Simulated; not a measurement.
Single-point calculation, with input and output: C$_{2}$H$_{6}$OSi

System: C$_{2}$H$_{6}$OSi.
Method: RKS PBE-D4/def2-TZVPP.

The geometry comes from this level: PBE0-D4/def2-TZVP.

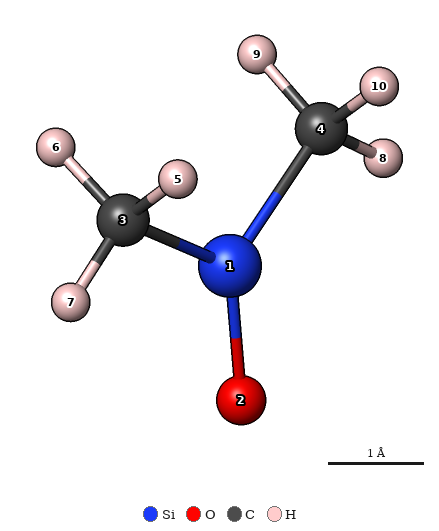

The structure (ball-and-stick view, seen at a tilt; atoms are numbered from 1 in the order of the input). Bond lengths as drawn: C–H 1.09 Å, C–Si 1.86 Å and O–Si 1.52 Å.

The input:
```yaml
crystal:
  periodic: [false, false, false]
  atoms:
    - {symbol: Si, position_ang: [-0.466602, -0.576283, 0.300080]}
    - {symbol: O, position_ang: [-0.954217, -1.996706, 0.066887]}
    - {symbol: C, position_ang: [1.056799, -0.150943, 1.269347]}
    - {symbol: C, position_ang: [-1.325836, 0.933098, -0.351555]}
    - {symbol: H, position_ang: [1.762951, 0.405988, 0.646073]}
    - {symbol: H, position_ang: [0.802642, 0.492523, 2.117090]}
    - {symbol: H, position_ang: [1.541318, -1.054425, 1.638867]}
    - {symbol: H, position_ang: [-2.216140, 0.654745, -0.914992]}
    - {symbol: H, position_ang: [-1.613845, 1.593903, 0.471660]}
    - {symbol: H, position_ang: [-0.654696, 1.504479, -0.999940]}
basis:
  gaussian: {orbitals: def2-TZVPP}
hamiltonian: {xc: pbe, dispersion: d4}
```

Machine: 4 threads of Arm Neoverse V1, 23 GiB of memory available, shared host.

Launched with:
```bash
dft run in.yaml --threads 4 --pin off --events-out ev --progress --plain --max-ram 9574MiB
```

Output:
```
Functional definition: PBE
  name "PBE"
  cite "Perdew, Burke & Ernzerhof, Phys. Rev. Lett. 77, 3865 (1996) doi:10.1103/PhysRevLett.77.3865"
  parent pbe
  parameter kappa = 0.804
  parameter beta = 0.06672455060314922
  exchange = pbe_x(kappa = kappa, mu = beta*pi^2/3)
  correlation = pbe_c(beta = beta)
1153 factors; their error is unknown
mean field evaluation 1: about -12068.1122 eV, gradient 1.1e2 eV
mean field evaluation 2: about -11957.6357 eV, gradient 2.1e2 eV
mean field evaluation 4: about -12089.7836 eV, gradient 1.1e1 eV
mean field evaluation 8: about -12090.1889 eV, gradient 1.8e-1 eV
mean field evaluation 16: about -12090.1562 eV, gradient 4.9e-4 eV
mean field -12090.15617416 eV, -444.3050443982 hartree, gradient 6.8e-6 eV, S^2 0.000000; 0 other end points of the search recorded, 0 dependent functions left out
reference -12090.15621618 eV, -444.3050459423 hartree; 20, 20 occupied and 199, 199 virtual orbitals, 1153 factors
Total energy: -12090.33967306 eV, -444.3117878583 hartree
```

Key numbers:

- outcome: converged
- total energy: −12090.3397 eV
- mean-field energy: −12090.1562 eV
- dispersion energy: −0.1835 eV
- SCF solution under orbital rotations: stable
- wall time: 1.5 s (CPU time 5.5 s)
- peak memory: 0.49 GiB
